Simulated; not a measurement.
# CH3BIN: one molecule under many settings, part 2 of 2

Gaussian basis; the settings change from run to run.

## Step 7: revPBE/def2-SVP

Options: coordinates scaled by 1.25, D3(BJ) dispersion.

Input file in.yaml:

```yaml
crystal:
  periodic: [false, false, false]
  atoms:
    - {symbol: C, position_ang: [-0.402969, 1.480502, 0.715572]}
    - {symbol: N, position_ang: [-0.012034, 0.199547, -0.065713]}
    - {symbol: B, position_ang: [0.411132, -1.194754, -0.906879]}
    - {symbol: I, position_ang: [0.516157, -3.535009, 0.407620]}
    - {symbol: H, position_ang: [-1.707004, 1.876778, 0.825658]}
    - {symbol: H, position_ang: [0.541904, 2.258526, 1.325114]}
    - {symbol: H, position_ang: [0.729315, -1.170716, -2.358622]}
basis:
  gaussian: {orbitals: def2-SVP}
hamiltonian: {xc: {name: revPBE}, dispersion: d3bj}
output: {forces: true}
```

Launch:

```sh
> dft run in.yaml --threads 2 --pin off --events-out ev --progress --plain --max-ram 4352MiB
```

What it wrote:

```text
Functional definition: revPBE
  name "revPBE"
  cite "Zhang & Yang, Phys. Rev. Lett. 80, 890 (1998) doi:10.1103/PhysRevLett.80.890"
  cite "Perdew, Burke & Ernzerhof, Phys. Rev. Lett. 77, 3865 (1996) doi:10.1103/PhysRevLett.77.3865"
  parameter kappa = 1.245
  parameter beta = 0.06672455060314922
  exchange = pbe_x(kappa = kappa, mu = beta*pi^2/3)
  correlation = pbe_c(beta = beta)
974 factors; their error is unknown
mean field evaluation 1: about -11340.7537 eV, gradient 4.4e1 eV
mean field evaluation 2: about -11288.1016 eV, gradient 1.2e2 eV
mean field evaluation 4: about -11343.6149 eV, gradient 2.2e1 eV
mean field evaluation 8: about -11345.4109 eV, gradient 6.7e-1 eV
mean field evaluation 16: about -11345.3782 eV, gradient 3.7e-3 eV
mean field -11345.37824491 eV, -416.9349603269 hartree, gradient 4.6e-5 eV, S^2 0.000000; 0 other end points of the search recorded, 0 dependent functions left out
the calculation of the forces begins
reference -11345.37828779 eV, -416.9349619027 hartree; 23, 23 occupied and 60, 60 virtual orbitals, 974 factors
Total energy: -11345.69666556 eV, -416.9466620700 hartree
Atom 0 at    -0.402969     1.480502     0.715572 Å, force     1.268238    -4.222565    -2.485225 eV/Å
Atom 1 at    -0.012034     0.199547    -0.065713 Å, force    -0.799281     2.569752     1.631990 eV/Å
Atom 2 at     0.411132    -1.194754    -0.906879 Å, force    -0.804411     3.233849     1.151570 eV/Å
Atom 3 at     0.516157    -3.535009     0.407620 Å, force    -0.127953     2.342784    -1.212993 eV/Å
Atom 4 at    -1.707004     1.876778     0.825658 Å, force     3.924242    -1.381178    -0.460108 eV/Å
Atom 5 at     0.541904     2.258526     1.325114 Å, force    -2.730869    -2.510997    -1.938228 eV/Å
Atom 6 at     0.729315    -1.170716    -2.358622 Å, force    -0.729967    -0.031645     3.312995 eV/Å
Dipole moment:    -0.153829     0.798642     0.082443 e Å
```

Run time: 1.1 s. Hardware: 2 threads of Arm Neoverse V1, shared host.

Largest force 5.061 eV/Å, dipole 3.93 D.

## Step 8: r2SCANh/def2-SVP

Options: a point charge of 0.50 e beside it, high accuracy.

Input file in.yaml:

```yaml
crystal:
  periodic: [false, false, false]
  atoms:
    - {symbol: C, position_ang: [-0.322376, 1.184401, 0.572457]}
    - {symbol: N, position_ang: [-0.009627, 0.159638, -0.052570]}
    - {symbol: B, position_ang: [0.328905, -0.955803, -0.725503]}
    - {symbol: I, position_ang: [0.412925, -2.828007, 0.326096]}
    - {symbol: H, position_ang: [-1.365603, 1.501422, 0.660527]}
    - {symbol: H, position_ang: [0.433523, 1.806821, 1.060091]}
    - {symbol: H, position_ang: [0.583452, -0.936573, -1.886897]}
basis:
  gaussian: {orbitals: def2-SVP, point_charges: [{charge: 0.50, position_ang: [4.067, 0.713, 0.743]}]}
hamiltonian: {xc: {name: r2SCANh}}
accuracy: high
output: {forces: true}
```

Launched as before.

What it wrote:

```text
Functional definition: r2SCANh
  name "r2SCANh"
  cite "Bursch, Neugebauer, Ehlert & Grimme, J. Chem. Phys. 156, 134105 (2022) doi:10.1063/5.0086040"
  cite "Furness, Kaplan, Ning, Perdew & Sun, J. Phys. Chem. Lett. 11, 8208 (2020) doi:10.1021/acs.jpclett.0c02405"
  cite "Furness, Kaplan, Ning, Perdew & Sun, J. Phys. Chem. Lett. 11, 9248 (2020) doi:10.1021/acs.jpclett.0c03077"
  parent r2scan
  parameter a = 0.1
  parameter k0 = 0.174
  parameter k1 = 0.065
  parameter a1 = 4.9479
  exchange = (1 - a)*r2scan_x(k0 = k0, k1 = k1, a1 = a1) + a*exact_x
  correlation = r2scan_c
1980 factors; integrals over basis functions are off by at most 3.4e-9 eV
mean field evaluation 1: about -11347.3088 eV, gradient 4.3e1 eV
mean field evaluation 2: about -11337.3273 eV, gradient 7.5e1 eV
mean field evaluation 4: about -11351.8835 eV, gradient 4.7e0 eV
mean field evaluation 8: about -11352.0161 eV, gradient 1.1e-1 eV
mean field evaluation 16: about -11352.0162 eV, gradient 8.5e-6 eV
mean field -11352.01616828 eV, -417.1788995113 hartree, gradient 3.4e-8 eV, S^2 0.000000; 0 other end points of the search recorded, 0 dependent functions left out
the calculation of the forces begins
reference -11352.01616887 eV, -417.1788995332 hartree; 23, 23 occupied and 60, 60 virtual orbitals, 1980 factors
Total energy: -11352.01616887 eV, -417.1788995332 hartree
Atom 0 at    -0.322376     1.184401     0.572457 Å, force    -0.184788     0.143404     0.066067 eV/Å
Atom 1 at    -0.009627     0.159638    -0.052570 Å, force     0.208072    -0.167261    -0.096421 eV/Å
Atom 2 at     0.328905    -0.955803    -0.725503 Å, force    -0.067927    -0.230369     0.027565 eV/Å
Atom 3 at     0.412925    -2.828007     0.326096 Å, force     0.053191    -0.080965     0.062804 eV/Å
Atom 4 at    -1.365603     1.501422     0.660527 Å, force    -0.263975     0.134690     0.057218 eV/Å
Atom 5 at     0.433523     1.806821     1.060091 Å, force     0.168808     0.248064     0.182997 eV/Å
Atom 6 at     0.583452    -0.936573    -1.886897 Å, force     0.084086     0.004529    -0.287903 eV/Å
Dipole moment:    -0.242375     0.606028     0.124064 e Å
```

Run time: 10 s. Hardware: 2 threads of Arm Neoverse V1, shared host; peak memory 0.34 GiB.

Largest force 0.351 eV/Å, dipole 3.19 D.

## Step 9: BLYP/STO-3G

This run has D3(BJ) dispersion.

Changes to in.yaml since step 8:

```diff
@@ -11,5 +11,4 @@
 basis:
-  gaussian: {orbitals: def2-SVP, point_charges: [{charge: 0.50, position_ang: [4.067, 0.713, 0.743]}]}
-hamiltonian: {xc: {name: r2SCANh}}
-accuracy: high
+  gaussian: {orbitals: STO-3G}
+hamiltonian: {xc: {name: BLYP}, dispersion: d3bj}
 output: {forces: true}
```

The command is unchanged.

What it wrote:

```text
Functional definition: BLYP
  name "BLYP"
  cite "Becke, Phys. Rev. A 38, 3098 (1988) doi:10.1103/PhysRevA.38.3098"
  cite "Lee, Yang & Parr, Phys. Rev. B 37, 785 (1988) doi:10.1103/PhysRevB.37.785"
  parameter beta = 0.0042
  parameter a = 0.04918
  parameter b = 0.132
  parameter c = 0.2533
  parameter d = 0.349
  exchange = b88_x(beta = beta)
  correlation = lyp_c(a = a, b = b, c = c, d = d)
532 factors; integrals over basis functions are off by at most 2.8e-5 eV
mean field evaluation 1: about -189680.8063 eV, gradient 1.7e1 eV
mean field evaluation 2: about -189677.9422 eV, gradient 3.6e1 eV
mean field evaluation 4: about -189681.7408 eV, gradient 7.4e-1 eV
mean field evaluation 8: about -189681.6493 eV, gradient 5.9e-2 eV
mean field -189681.64933204 eV, -6970.6720421129 hartree, gradient 3.8e-5 eV, S^2 0.000000; 0 other end points of the search recorded, 0 dependent functions left out
the calculation of the forces begins
reference -189681.64957699 eV, -6970.6720511143 hartree; 37, 37 occupied and 8, 8 virtual orbitals, 532 factors
Total energy: -189681.96553972 eV, -6970.6836625308 hartree
Atom 0 at    -0.322376     1.184401     0.572457 Å, force    -0.878590     2.865642     1.765718 eV/Å
Atom 1 at    -0.009627     0.159638    -0.052570 Å, force     0.957862    -2.949236    -2.058534 eV/Å
Atom 2 at     0.328905    -0.955803    -0.725503 Å, force     0.355563    -1.257822    -0.641073 eV/Å
Atom 3 at     0.412925    -2.828007     0.326096 Å, force     0.002387     0.053928    -0.051750 eV/Å
Atom 4 at    -1.365603     1.501422     0.660527 Å, force    -0.933006     0.434332     0.177174 eV/Å
Atom 5 at     0.433523     1.806821     1.060091 Å, force     0.588118     0.692459     0.514966 eV/Å
Atom 6 at     0.583452    -0.936573    -1.886897 Å, force    -0.092334     0.160698     0.293499 eV/Å
Dipole moment:    -0.121007     0.565979     0.112499 e Å
```

Run time: 0.95 s. Hardware: 2 threads of Arm Neoverse V1, shared host.

Largest force 3.722 eV/Å, dipole 2.83 D.

## Step 10: BHLYP/def2-SVP

Set apart from the defaults: atoms shaken by 0.03 Å.

Input file in.yaml:

```yaml
crystal:
  periodic: [false, false, false]
  atoms:
    - {symbol: C, position_ang: [-0.348370, 1.209457, 0.544103]}
    - {symbol: N, position_ang: [0.002431, 0.137084, -0.040423]}
    - {symbol: B, position_ang: [0.311922, -0.970722, -0.640253]}
    - {symbol: I, position_ang: [0.470163, -2.854128, 0.265664]}
    - {symbol: H, position_ang: [-1.362198, 1.436316, 0.691130]}
    - {symbol: H, position_ang: [0.405349, 1.808578, 1.083294]}
    - {symbol: H, position_ang: [0.573709, -0.947929, -1.796450]}
basis:
  gaussian: {orbitals: def2-SVP}
hamiltonian: {xc: {name: BHLYP}}
output: {forces: true}
```

The command is unchanged.

What it wrote:

```text
Functional definition: BHLYP
  name "BHLYP"
  cite "Becke, J. Chem. Phys. 98, 1372 (1993) doi:10.1063/1.464304"
  cite "Becke, Phys. Rev. A 38, 3098 (1988) doi:10.1103/PhysRevA.38.3098"
  cite "Lee, Yang & Parr, Phys. Rev. B 37, 785 (1988) doi:10.1103/PhysRevB.37.785"
  parameter a = 0.5
  exchange = (1 - a)*b88_x + a*exact_x
  correlation = lyp_c
920 factors; integrals over basis functions are off by at most 1.3e-3 eV
mean field evaluation 1: about -11344.8393 eV, gradient 3.4e1 eV
mean field evaluation 2: about -11343.6000 eV, gradient 4.2e1 eV
mean field evaluation 4: about -11347.4675 eV, gradient 1.7e0 eV
mean field evaluation 8: about -11347.8132 eV, gradient 2.9e-1 eV
mean field evaluation 16: about -11347.8135 eV, gradient 2.1e-5 eV
mean field -11347.81353862 eV, -417.0244557201 hartree, gradient 2.2e-5 eV, S^2 0.000000; 0 other end points of the search recorded, 0 dependent functions left out
the calculation of the forces begins
reference -11347.81369894 eV, -417.0244616115 hartree; 23, 23 occupied and 60, 60 virtual orbitals, 920 factors
Total energy: -11347.81369894 eV, -417.0244616115 hartree
Atom 0 at    -0.348370     1.209457     0.544103 Å, force     2.642635    -2.754774    -0.380597 eV/Å
Atom 1 at     0.002431     0.137084    -0.040423 Å, force    -1.507334     4.384652     2.579101 eV/Å
Atom 2 at     0.311922    -0.970722    -0.640253 Å, force     0.795020    -1.406918    -2.054506 eV/Å
Atom 3 at     0.470163    -2.854128     0.265664 Å, force     0.005296    -0.874021     0.647159 eV/Å
Atom 4 at    -1.362198     1.436316     0.691130 Å, force    -1.673646     0.603025    -0.063915 eV/Å
Atom 5 at     0.405349     1.808578     1.083294 Å, force    -0.264369     0.049293    -0.425610 eV/Å
Atom 6 at     0.573709    -0.947929    -1.796450 Å, force     0.002399    -0.001258    -0.301632 eV/Å
Dipole moment:    -0.181191     0.703575     0.173541 e Å
```

Wall time 2.1 s (2 threads of Arm Neoverse V1, shared host).

Largest force 5.306 eV/Å, dipole 3.59 D.

## Step 11: All runs side by side

| level | charge | multiplicity | geometry | functions | energy (eV) | time |
| --- | --- | --- | --- | --- | --- | --- |
| revPBE/def2-TZVPP | 1 | 2 | relaxed | 185 | -11346.461 | 31 s |
| PBEsol/x2c-TZVPPall | 0 | 1 | relaxed | 195 | -196772.125 | 19 s |
| r2SCAN/def2-SVPD | 0 | 1 | relaxed | 119 | -11350.739 | 7 s |
| PBE0/def2-TZVP | -1 | 2 | relaxed | 161 | -11351.231 | 9 s |
| PBE-QIDH/def2-TZVPD | 0 | 1 | relaxed | 197 | -11346.650 | 21 s |
| revPBE/def2-SVP | 0 | 1 | scaled | 83 | -11345.697 | 1.1 s |
| r2SCANh/def2-SVP | 0 | 1 | relaxed, point charge | 83 | -11352.016 | 10 s |
| BLYP/STO-3G | 0 | 1 | relaxed | 45 | -189681.966 | 0.95 s |
| BHLYP/def2-SVP | 0 | 1 | shaken | 83 | -11347.814 | 2.1 s |

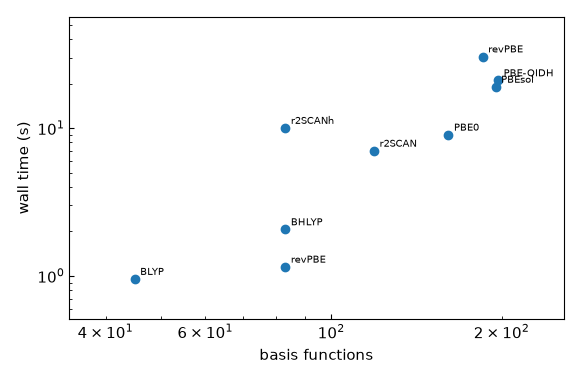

Wall time against the number of basis functions (shared host).

## Step 12: Outcome

What follows sums up all 2 parts.

| quantity | value |
| --- | --- |
| runs | 9 |
| quickest | BLYP/STO-3G, 0.95 s |
| slowest | revPBE/def2-TZVPP, 31 s |
| spread of total energies, same state and geometry | 185425.5 eV |
| dipole, same state and geometry | 2.83 to 3.46 D |

**Reading.** Run time spans a factor of 32, from BLYP/STO-3G to revPBE/def2-TZVPP. The jobs differ in tasks and options as well as level. The totals spread over 185425 eV; they can't be compared across methods or bases. Some of these runs are scalar-relativistic and others not, which shifts the totals of all-electron atoms past neon by eV; core potentials, where a basis has them, take the core out of the total altogether. At the PBE0-D4/def2-TZVP geometry and in the same state, runs without warnings or point charges leave forces up to 3.72 eV/Å (BLYP/STO-3G), against 5.3 eV/Å where the atoms were moved. At that geometry and state the dipole changes by 22 % between the lowest and highest value.
